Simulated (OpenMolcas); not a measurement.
**Run report: Fe⁴⁺, multiconfigurational calculation**

System: Fe⁴⁺, among 6 point charges of −1 e at 2.14 Å, tetragonal octahedron (D4h), axial distortion 1.14, whose field is part of the energies.
Method: state-averaged SS-CASPT2, IPEA shift 0.25, imaginary shift 0.1 hartree, closed shells 3s 3p correlated, active space 4 electrons in the shell 3d, basis ANO-RCC-VDZP, DKH2 scalar Hamiltonian, spin-orbit coupling by RASSI with atomic mean-field integrals (OpenMolcas).

### Input
```
&GATEWAY
Coord
1

Fe 0.0 0.0 0.0
Basis=ANO-RCC-VDZP
Group=XYZ
NoMove
AngMom=0.0 0.0 0.0
AMFI
XField
3 Angstrom 0
2.140000 0.000000 0.000000 -1.000000
0.000000 2.140000 0.000000 -1.000000
0.000000 0.000000 2.439600 -1.000000
&SEWARD
&RASSCF
FileOrb=start.orb
Symmetry=1
Spin=5
nActEl=4 0 0
Inactive=3 6
Ras2=5 0
CIRoot=5 5 1
SDav=5
CIMx=300
Iter=120 100
PrWF=0.3
OrbListing=Nothing
MaxOrb=0
>>> COPY $Project.JobIph JOB001
&RASSCF
FileOrb=start.orb
Symmetry=1
Spin=3
nActEl=4 0 0
Inactive=3 6
Ras2=5 0
CIRoot=45 45 1
SDav=45
CIMx=300
Iter=120 100
PrWF=0.3
OrbListing=Nothing
MaxOrb=0
>>> COPY $Project.JobIph JOB002
&RASSCF
FileOrb=start.orb
Symmetry=1
Spin=1
nActEl=4 0 0
Inactive=3 6
Ras2=5 0
CIRoot=50 50 1
SDav=50
CIMx=300
Iter=120 100
PrWF=0.3
OrbListing=Nothing
MaxOrb=0
>>> COPY $Project.JobIph JOB003
&RASSI
NrOfJobIphs=3 5 45 50
1 2 3 4 5
1 2 3 4 5 6 7 8 9 10 11 12 13 14 15 16 17 18 19 20 21 22 23 24 25 26 27
28 29 30 31 32 33 34 35 36 37 38 39 40 41 42 43 44 45
1 2 3 4 5 6 7 8 9 10 11 12 13 14 15 16 17 18 19 20 21 22 23 24 25 26 27
28 29 30 31 32 33 34 35 36 37 38 39 40 41 42 43 44 45 46 47 48 49 50
IphNames
JOB001
JOB002
JOB003
EJob
SpinOrbit
DIPRint=1.0
SOCoupling=1000.0
Subsets=2
Property=9
'ANGMOM' 1 'ANGMOM' 2 'ANGMOM' 3 'MLTPL  1' 1 'MLTPL  1' 2 'MLTPL  1' 3
'AMFI' 1 'AMFI' 2 'AMFI' 3
SOProperty=3
'ANGMOM' 1 'ANGMOM' 2 'ANGMOM' 3
>>> COPY JOB001 $Project.JobIph
&CASPT2
Multistate=5 1 2 3 4 5
NoMult
Frozen=2 3
IPEA=0.25
Imaginary=0.1
MaxIter=60
WThr=0.0 0.3 0.05
PrWF=0.5
NoMix
>>> COPY JOB002 $Project.JobIph
&CASPT2
Multistate=45 1 2 3 4 5 6 7 8 9 10 11 12 13 14 15 16 17 18 19 20 21 22
23 24 25 26 27 28 29 30 31 32 33 34 35 36 37 38 39 40 41 42 43 44 45
NoMult
Frozen=2 3
IPEA=0.25
Imaginary=0.1
MaxIter=60
WThr=0.0 0.3 0.05
PrWF=0.5
NoMix
>>> COPY JOB003 $Project.JobIph
&CASPT2
Multistate=50 1 2 3 4 5 6 7 8 9 10 11 12 13 14 15 16 17 18 19 20 21 22
23 24 25 26 27 28 29 30 31 32 33 34 35 36 37 38 39 40 41 42 43 44 45 46
47 48 49 50
NoMult
Frozen=2 3
IPEA=0.25
Imaginary=0.1
MaxIter=60
WThr=0.0 0.3 0.05
PrWF=0.5
NoMix
```

The file start.orb holds starting orbitals from an earlier step. A driver script formed the levels outside the program, from RASSI's spin-orbit matrix and the CASPT2 energies (for multi-state variants, the effective Hamiltonian), averaged over the components of each term or state. The log and the time are those of the CASPT2 step.

Hardware: 1 thread of Arm Neoverse V2, 24 GiB of memory available, shared host.

Run as:
```bash
OMP_NUM_THREADS=1 MOLCAS_MEM=1689 MOLCAS_PROJECT=a pymolcas a.inp > a.log  # once for each step of the input, in one work folder
```

### Log (extracts)
```
--- CASPT2 ---
Orbital specifications:
      -----------------------

      Symmetry species                           1   2
                                                ag  au
      Frozen orbitals                            2   3
      Inactive orbitals                          1   3
      Active orbitals                            5   0
      Secondary orbitals                         7  13
      Deleted orbitals                           0   0
      Number of basis functions                 15  19
Type of calculation                        SS-CASPT2
      Fock operator                              state-specific
      IPEA shift                                 0.25
      Real shift                                 0.00
      Imaginary shift                            0.10
      The input orbitals will be transformed to quasi-canonical
Reference energy:       -1273.1945667163
      E2 (Non-variational):      -0.2292391626
      Shift correction:          -0.0000469899
      E2 (Variational):          -0.2292861525
      Total energy:           -1273.4238528687
      Residual norm:              0.0000002242
      Reference weight:           0.96948
      Contributions to the CASPT2 correlation energy
      Active & Virtual Only:         -0.0246446667
      One Inactive Excited:          -0.1139025291
      Two Inactive Excited:          -0.0906919667
Reference energy:       -1273.1910897435
      E2 (Non-variational):      -0.2289992094
      Shift correction:          -0.0000466754
      E2 (Variational):          -0.2290458848
      Total energy:           -1273.4201356283
      Residual norm:              0.0000002272
      Reference weight:           0.96957
      Contributions to the CASPT2 correlation energy
      Active & Virtual Only:         -0.0245222062
      One Inactive Excited:          -0.1138076856
      Two Inactive Excited:          -0.0906693176
::    CASPT2 Root  1     Total energy:  -1273.42385287
::    CASPT2 Root  2     Total energy:  -1273.42013563
::    CASPT2 Root  3     Total energy:  -1273.41780131
::    CASPT2 Root  4     Total energy:  -1273.41655804
::    CASPT2 Root  5     Total energy:  -1273.41655804
--- CASPT2 ---
Orbital specifications:
      -----------------------

      Symmetry species                           1   2
                                                ag  au
      Frozen orbitals                            2   3
      Inactive orbitals                          1   3
      Active orbitals                            5   0
      Secondary orbitals                         7  13
      Deleted orbitals                           0   0
      Number of basis functions                 15  19
Type of calculation                        SS-CASPT2
      Fock operator                              state-specific
      IPEA shift                                 0.25
      Real shift                                 0.00
      Imaginary shift                            0.10
      The input orbitals will be transformed to quasi-canonical
Reference energy:       -1273.0710359265
      E2 (Non-variational):      -0.2307224818
      Shift correction:          -0.0000495883
      E2 (Variational):          -0.2307720700
      Total energy:           -1273.3018079965
      Residual norm:              0.0000001062
      Reference weight:           0.96899
      Contributions to the CASPT2 correlation energy
      Active & Virtual Only:         -0.0231554832
      One Inactive Excited:          -0.1224736331
      Two Inactive Excited:          -0.0850933655
Reference energy:       -1273.0710359265
      E2 (Non-variational):      -0.2307224819
      Shift correction:          -0.0000495883
      E2 (Variational):          -0.2307720701
      Total energy:           -1273.3018079966
      Residual norm:              0.0000001062
      Reference weight:           0.96899
      Contributions to the CASPT2 correlation energy
      Active & Virtual Only:         -0.0231554821
      One Inactive Excited:          -0.1224736343
      Two Inactive Excited:          -0.0850933655
::    CASPT2 Root  1     Total energy:  -1273.30180800
::    CASPT2 Root  2     Total energy:  -1273.30180800
::    CASPT2 Root  3     Total energy:  -1273.30189820
::    CASPT2 Root  4     Total energy:  -1273.30112514
::    CASPT2 Root  5     Total energy:  -1273.30069943
::    CASPT2 Root  6     Total energy:  -1273.29939992
::    CASPT2 Root  7     Total energy:  -1273.29939992
::    CASPT2 Root  8     Total energy:  -1273.29927327
::    CASPT2 Root  9     Total energy:  -1273.29893078
::    CASPT2 Root 10     Total energy:  -1273.29753935
::    CASPT2 Root 11     Total energy:  -1273.29753934
::    CASPT2 Root 12     Total energy:  -1273.29967852
::    CASPT2 Root 13     Total energy:  -1273.29967852
::    CASPT2 Root 14     Total energy:  -1273.30039553
::    CASPT2 Root 15     Total energy:  -1273.29371638
::    CASPT2 Root 16     Total energy:  -1273.29280033
::    CASPT2 Root 17     Total energy:  -1273.29302354
::    CASPT2 Root 18     Total energy:  -1273.29302353
::    CASPT2 Root 19     Total energy:  -1273.29027713
::    CASPT2 Root 20     Total energy:  -1273.28973284
::    CASPT2 Root 21     Total energy:  -1273.28973284
::    CASPT2 Root 22     Total energy:  -1273.27887312
::    CASPT2 Root 23     Total energy:  -1273.27801702
::    CASPT2 Root 24     Total energy:  -1273.27769020
::    CASPT2 Root 25     Total energy:  -1273.27769020
::    CASPT2 Root 26     Total energy:  -1273.27676344
::    CASPT2 Root 27     Total energy:  -1273.27673468
::    CASPT2 Root 28     Total energy:  -1273.27436202
::    CASPT2 Root 29     Total energy:  -1273.27436203
::    CASPT2 Root 30     Total energy:  -1273.27386750
--- CASPT2 ---
Orbital specifications:
      -----------------------

      Symmetry species                           1   2
                                                ag  au
      Frozen orbitals                            2   3
      Inactive orbitals                          1   3
      Active orbitals                            5   0
      Secondary orbitals                         7  13
      Deleted orbitals                           0   0
      Number of basis functions                 15  19
Type of calculation                        SS-CASPT2
      Fock operator                              state-specific
      IPEA shift                                 0.25
      Real shift                                 0.00
      Imaginary shift                            0.10
      The input orbitals will be transformed to quasi-canonical
Reference energy:       -1273.0120202304
      E2 (Non-variational):      -0.2311349394
      Shift correction:          -0.0000492134
      E2 (Variational):          -0.2311841528
      Total energy:           -1273.2432043832
      Residual norm:              0.0000000723
      Reference weight:           0.96903
      Contributions to the CASPT2 correlation energy
      Active & Virtual Only:         -0.0216953493
      One Inactive Excited:          -0.1280760767
      Two Inactive Excited:          -0.0813635134
Reference energy:       -1273.0117874174
      E2 (Non-variational):      -0.2313107883
      Shift correction:          -0.0000489874
      E2 (Variational):          -0.2313597757
      Total energy:           -1273.2431471932
      Residual norm:              0.0000000680
      Reference weight:           0.96902
      Contributions to the CASPT2 correlation energy
      Active & Virtual Only:         -0.0216906325
      One Inactive Excited:          -0.1282097184
      Two Inactive Excited:          -0.0814104374
::    CASPT2 Root  1     Total energy:  -1273.24320438
::    CASPT2 Root  2     Total energy:  -1273.24314719
::    CASPT2 Root  3     Total energy:  -1273.24314719
::    CASPT2 Root  4     Total energy:  -1273.24283508
::    CASPT2 Root  5     Total energy:  -1273.24071820
::    CASPT2 Root  6     Total energy:  -1273.24074818
::    CASPT2 Root  7     Total energy:  -1273.24074818
::    CASPT2 Root  8     Total energy:  -1273.23900763
::    CASPT2 Root  9     Total energy:  -1273.23817472
::    CASPT2 Root 10     Total energy:  -1273.24108484
::    CASPT2 Root 11     Total energy:  -1273.24053626
::    CASPT2 Root 12     Total energy:  -1273.23891449
::    CASPT2 Root 13     Total energy:  -1273.23891449
::    CASPT2 Root 14     Total energy:  -1273.24874131
::    CASPT2 Root 15     Total energy:  -1273.24874131
::    CASPT2 Root 16     Total energy:  -1273.24826378
::    CASPT2 Root 17     Total energy:  -1273.24423946
::    CASPT2 Root 18     Total energy:  -1273.24207179
::    CASPT2 Root 19     Total energy:  -1273.24258784
::    CASPT2 Root 20     Total energy:  -1273.24131222
::    CASPT2 Root 21     Total energy:  -1273.24131222
::    CASPT2 Root 22     Total energy:  -1273.23815046
::    CASPT2 Root 23     Total energy:  -1273.23276989
::    CASPT2 Root 24     Total energy:  -1273.20076778
::    CASPT2 Root 25     Total energy:  -1273.19868771
::    CASPT2 Root 26     Total energy:  -1273.19632239
::    CASPT2 Root 27     Total energy:  -1273.19632238
::    CASPT2 Root 28     Total energy:  -1273.19428904
::    CASPT2 Root 29     Total energy:  -1273.16961572
::    CASPT2 Root 30     Total energy:  -1273.16790522
```

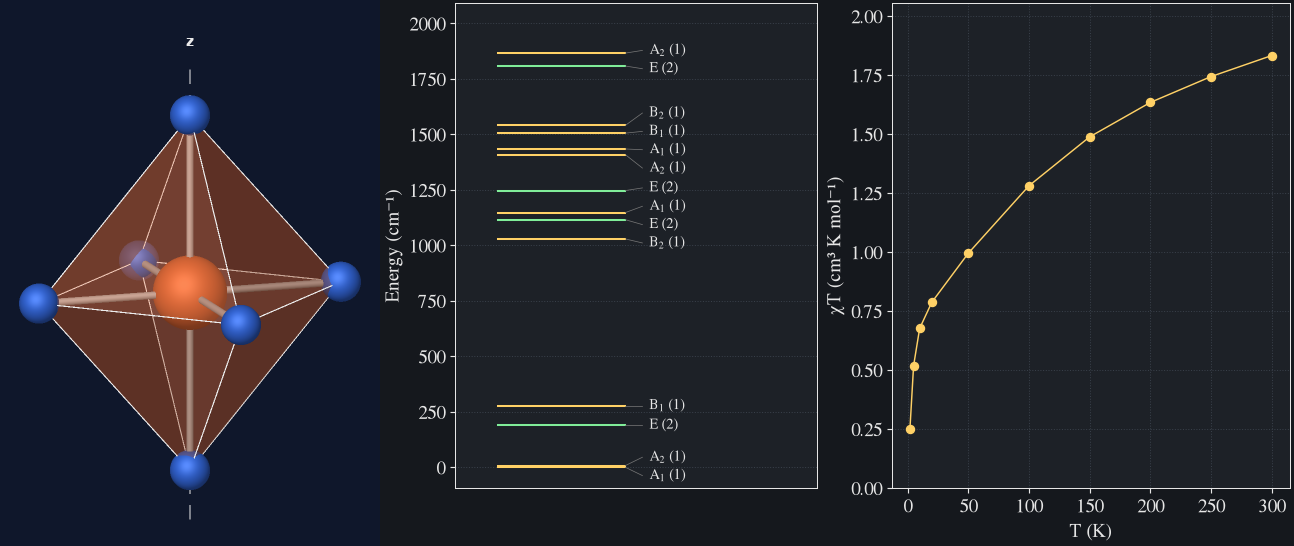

**Figure 1.** Fe⁴⁺ (3d⁴) among 6 point charges of −1 e at 2.14 Å, arranged as: tetragonal octahedron (D4h), axial distortion 1.14, with its levels and susceptibility. Labels give the representation in O, Td, D4 or D3 as the site allows (double group for half-integer spin) where it could be assigned and, in brackets, the degeneracy; spin-free states, where drawn, share the zero of the spin-orbit levels. Powder susceptibility by Van Vleck's formula. The ground level is A₁, non-degenerate, 100 % from states of spin multiplicity 5. The next level lies at 7.8 cm⁻¹ (A₂). χT is 0.252 cm³ K mol⁻¹ at 2 K and 1.83 at 300 K, an effective moment of 3.83 μB.

### Summary

```tsv
quantity	value
outcome	converged
energy of the lowest spin-free term	−1273.42385 hartree
energy of the lowest spin-orbit level	−1273.42555 hartree
CASPT2 correlation energy	−0.2293 hartree
largest spread among components of a term	0.0 cm⁻¹
lowest reference weight	0.958
wall time	4.7 s
```

### Notes

Caveats: point charges lack covalency, field too small at true ligand charges; small active space favours high spin, ground spin may be wrong.
